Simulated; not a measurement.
# K_i (8-fold void) in K2MoO4 (C2/m), charge +1, part 2 of 2

Wanted: the geometry of K_i (8-fold void) at charge +1 in K2MoO4 (C2/m), and the states that it brings. We take a cell of 56 host atoms with 1 K put in.

Plane-wave PAW DFT, PBEsol; relaxation and single points of a defect supercell at fixed charge in a uniform background.

So far: Starting point; Geometry, PBEsol.

## 3. Levels and charges at this geometry

Level of this step: plane-wave PAW DFT, PBEsol; single point of a charged defect supercell on the structure relaxed with PBEsol.

Defect states can disperse in a cell of this size, so the energy is taken again at a 2×2×2 shifted mesh, on the relaxed structure. This run also reports how far each state near the gap is spread.

The sampling is now a 2×2×2 shifted mesh.

Input file qp1.point/input.yaml:

```yaml
crystal:
  checkpoint: "../qp1.relax.run"
  host: checkpoint
total_charge: 1
basis:
  ecutwfc: 420
  xc_grid: 2
hamiltonian:
  xc: pbesol
kpoints:
  mp_grid: { grid: [2, 2, 2], shift: [0.5, 0.5, 0.5] }
scf:
  occupations: { method: fermi_dirac, width: 0.01 }
  max_iter: 60
output:
  forces: true
  eigenvalues: true
  charged_corrections:
    epsilon: [2.71, 2.75, 2.72]
    static_epsilon: [[6.43, 0.0, -0.24], [0.0, 13.84, 0.0], [-0.24, 0.0, 5.46]]
    defect_position: [0.878198, 0.621802, 0.878198]
  eigenstates: { localisation: true }
  populations: true
  band_densities: [{ bands: [v1, v1] }, { bands: [c1, c1] }]
  write_density: true
  write_potential: true
  volumetric_format: npy
  elf: true
checkpoint:
  read: "../qp1.relax.run"
  write: "../qp1.point.run"
  compress: false
  write_wavefunctions: false
  write_every: 100000
```

The run is started by

```console
> dft run input.yaml --threads 4 --pin off --max-ram 7536MiB --backend cpu --events-out ev --progress --plain --runs-dir out
```

Numbers of over 12 decimals in the logs are rounded to 6 here.

Log:

```text
[...]
crystal.checkpoint: the structure is that of <dir>, a `relax` run, at its step 7: its result, under pbesol at a charge of 1 e; 57 atoms read, 0 with a starting moment; crystal.structure_sha256 for this input is
[...]
Crystal: 57 atoms, lattice volume = 1005.578 Å³
Basis set: ecut = 420 eV, 19613 PW (Γ), exchange–correlation on 144×160×192 points (8 copies of the dense FFT grid, shifted against one another)
Bands: 285, of which v1, the nominal top of the filled ones, is band 228 counted from 1 (227 counted from 0)
Symmetry: 1 space group operations
[...]
k-points: 4 of 8 (time reversal used)
[...]
SCF iter   6: F=-82943.873652 eV  HF=-82943.873652 eV  |F-HF|=7.73e-9  |Δ(HF+E_count)|=   1.58e-8  Δρ=8.63e-7  dr2=1.01e-8  ethr=2.19e-11  ⟨swp⟩=6.0  Hψ=6132  notcnv=0
SCF 1 converged in 6 iterations: F = -82943.873652 eV  dr2 = 1.01e-8
[...]
SCF converged after 6 iterations
Free energy (F): -82943.873652 eV
[...]
Internal energy: -82943.873652 eV  (E = F + TS)
E sigma→0 (E₀):  -82943.873652 eV
Fermi energy:    5.980535 eV
[...]
--- Forces (eV/Å), atoms counted from 1 ---
  atom   1  K     -0.00436797    -0.00080740    -0.00022883
  atom   2  K     -0.00107899    -0.00412079     0.00141007
  [... 4 atoms left out ...]
  atom   7  K      0.01293844     0.00217975     0.00068480
  [... 4 atoms left out ...]
  atom  12  K     -0.00098643     0.00231381     0.00363970
  [... 3 atoms left out ...]
  atom  16  K      0.00337991     0.00357081    -0.00352698
  [... 22 atoms left out ...]
  atom  39  O     -0.00331640    -0.00550112    -0.00167087
  [... 4 atoms left out ...]
  atom  44  O     -0.00151100    -0.00012114    -0.01190149
  [... 3 atoms left out ...]
  atom  48  O     -0.00238750    -0.00568224     0.00461216
  [... 2 atoms left out ...]
  atom  51  O     -0.00744977     0.00346388    -0.00460022
  [... 2 atoms left out ...]
  atom  54  O      0.00637712     0.01065532     0.00481551
  [... 2 atoms left out ...]
  atom  57  K      0.00171680    -0.01184192     0.00221789
  max |Σ_I F_I| component: 2.04e-5 eV/Å
--- Charged-cell corrections in eV (Makov–Payne, q = +1.000 e, ε = [2.710, 2.750, 2.720] of the electrons, [[6.430, 0.000, -0.240], [0.000, 13.840, 0.000], [-0.240, 0.000, 5.460]] with the ions) ---
[...]
F Makov-Payne    = n/a  (the rows are of the electrons' constant alone; dft place-levels tells what screens the charge)
[...]
--- Band table (eV) ---
[...]
[... further k-points left out ...]
--- Löwdin populations: 57 sites ---
  site symbol       q [e]
     0      K      8.1873
     1      K      8.1787
  [... 4 atoms left out ...]
     6      K      8.1786
  [... 4 atoms left out ...]
    11      K      8.1792
  [... 3 atoms left out ...]
    15      K      8.1795
  [... 22 atoms left out ...]
    38      O      6.6898
  [... 4 atoms left out ...]
    43      O      6.7570
  [... 3 atoms left out ...]
    47      O      6.7577
  [... 2 atoms left out ...]
    50      O      6.7586
  [... 2 atoms left out ...]
    53      O      6.7582
  [... 2 atoms left out ...]
    56      K      8.1490
  spilling = 0.005955 (of n_electrons = 456.000000)
--- Band densities, each state counted as filled ---
  window                                       electrons  max residual (eV)  cut levels
  bands: [v1, v1]                               2.000000             1.8e-9           0
  bands: [c1, c1]                               2.000000             1.6e-5           0
```

Wall time 29 s (4 threads of Intel Xeon 6975P-C (Granite Rapids), shared host); peak memory 5.1 GiB.

Reading the cycles: dr2 is the Hartree energy of the density residual (eV), the measure of convergence; HF is the Harris–Foulkes estimate of the energy, which meets the free energy F at convergence.

Under PBEsol at a 2×2×2 shifted mesh the largest force component on this structure is 0.02 eV/Å.

From eigenstates.tsv, first k-point; energies on the run's zero. The participation number counts the atoms that a state is spread over, of 57; bands count from 0.

| spin | band | energy (eV) | occupation | participation | largest share on | share |
| --- | --- | --- | --- | --- | --- | --- |
| both | 222 | 3.573 | 2.00 | 17.0 | O25 | 0.13 |
| both | 223 | 3.589 | 2.00 | 23.9 | O25 | 0.08 |
| both | 224 | 3.610 | 2.00 | 21.7 | O55 | 0.09 |
| both | 225 | 3.626 | 2.00 | 17.6 | O34 | 0.11 |
| both | 226 | 3.664 | 2.00 | 18.5 | O39 | 0.12 |
| both | 227 | 3.716 | 2.00 | 12.1 | O40 | 0.15 |
| both | 228 | 8.206 | 0.00 | 18.7 | Mo20 | 0.12 |
| both | 229 | 8.340 | 0.00 | 12.8 | Mo20 | 0.18 |
| both | 230 | 8.356 | 0.00 | 18.1 | Mo17 | 0.12 |
| both | 231 | 8.373 | 0.00 | 15.4 | Mo20 | 0.16 |
| both | 232 | 8.384 | 0.00 | 16.2 | Mo24 | 0.17 |

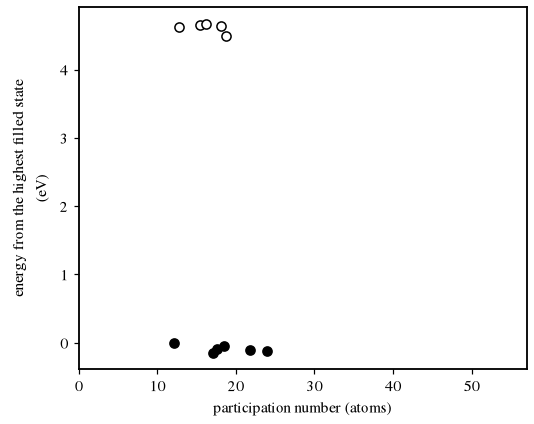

States next to the filling edge at the first k-point: energy against spread. Filled marks are occupied, open marks empty.

Under PBEsol at the first k-point of a 2×2×2 shifted mesh, the highest filled state is spread over 12 of 57 atoms, and the lowest empty one, 4.49 eV above it, is spread over 19 of 57 atoms.

Valence electrons by atom (Löwdin), nearest atoms first, with the excess over far atoms of the same element, which can also hold differences between inequivalent host sites (the log counts sites from 0):

| atom | distance from the centre (Å) | electrons | excess |
| --- | --- | --- | --- |
| K57 | 0.04 | 8.149 | -0.035 |
| O44 | 2.46 | 6.757 | 0.062 |
| O48 | 2.47 | 6.758 | 0.063 |
| O51 | 2.50 | 6.759 | 0.064 |
| O54 | 2.53 | 6.758 | 0.063 |
| K16 | 2.95 | 8.180 | -0.004 |
| K12 | 2.96 | 8.179 | -0.005 |
| K2 | 2.97 | 8.179 | -0.005 |

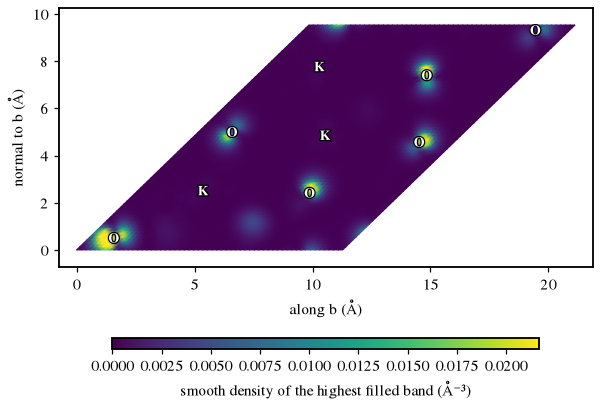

Smooth density of the highest filled band in the bc plane at fractional x = 0.878, through the centre, with atoms of K and O within 0.45 Å of it.

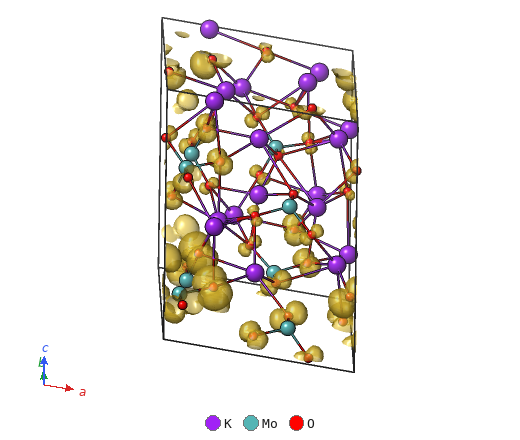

Surface of smooth density of the highest filled band = 0.011 Å⁻³, which holds about 70 % of the integral of its size.

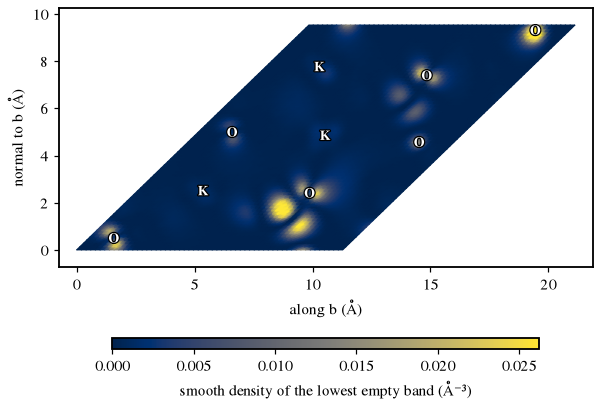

Smooth density of the lowest empty band in the bc plane at fractional x = 0.878, through the centre, with atoms of K and O within 0.45 Å of it.

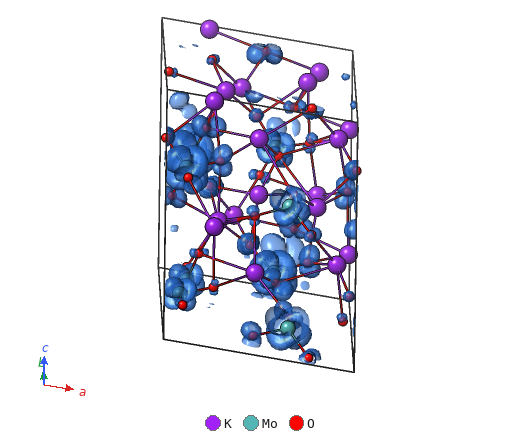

Surface of smooth density of the lowest empty band = 0.0076 Å⁻³, which holds about 70 % of the integral of its size.

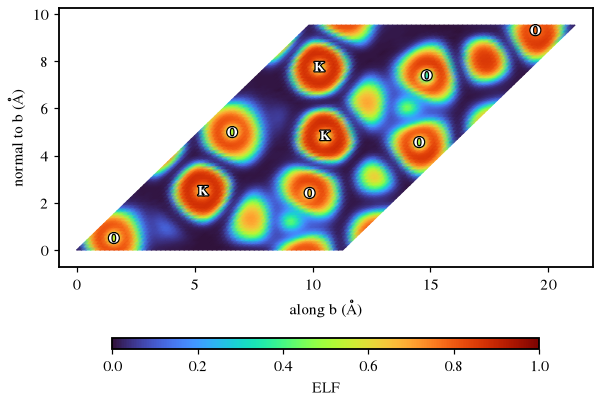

ELF in the bc plane at fractional x = 0.878, through the centre, with atoms of K and O within 0.45 Å of it. It is the smooth field of the valence electrons, not physical close to the nuclei.

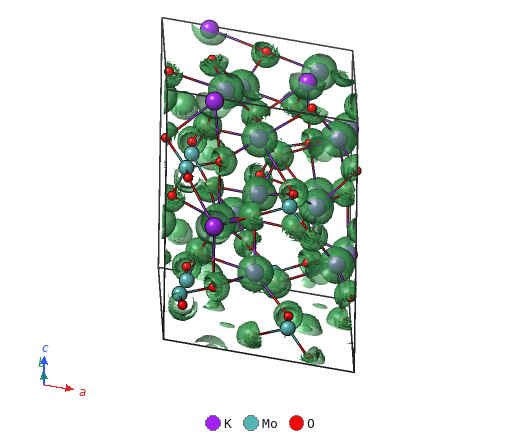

Surface of ELF = 0.81.

## 4. What came out

```yaml
charge: +1
total_moment: none, the run has no spin polarisation
energy_gained_in_the_first_finished_relaxation_of_this_state_as_set_up: 2.95 eV, from the start as set up
largest_displacement_from_the_places_given_at_the_start: 0.46 Å
neighbours_of_k57: O 2.49, O 2.49, O 2.49, O 2.49, K 2.95, K 2.95, K 2.97, K 2.99 Å
highest_filled_state_at_the_first_k_point: spread over 12 of 57 atoms
lowest_empty_state_at_the_first_k_point: 4.49 eV above it, spread over 19 of 57 atoms
```

**Reading.** At charge +1 the cell relaxes by 2.95 eV from its start (a figure that depends in part on that start) in its first finished relaxation; after the last one (PBEsol) atoms stand up to 0.46 Å from the places given at the start; at the first k-point the highest filled state is spread over 12 of 57 atoms and the lowest empty one lies 4.49 eV above it. The energy fell by 2.949 eV from the randomly displaced start; against the sites as typed, K2 ends farthest off, by 0.46 Å, once the mean shift is taken out. Atoms in the farther half of the cell moved by 0.10 Å (median): the host may distort by itself, the coarse k-points may move its atoms, or the cell is too small for the defect's strain, so these moves and energies may not be those of an isolated defect. Keep in mind: PBEsol makes the gap too small and tends to spread out bound carriers.

[Logs are printed without paths, hosts, clocks, repeated set-up lines and the standing remarks that a program may print on its own settings, such as how far it seeks lower states.]

[Hosts, paths, dates, database ids (printed as entryN), source tags and the programs' standing remarks are cut or masked in the printed files.]

[A defect's name tells the site on which it was built; relaxed atoms can leave that site.]

[For some hosts the program warned that the k-mesh of the response run may be too coarse for force constants and the static dielectric constant; such warnings are not shown here.]
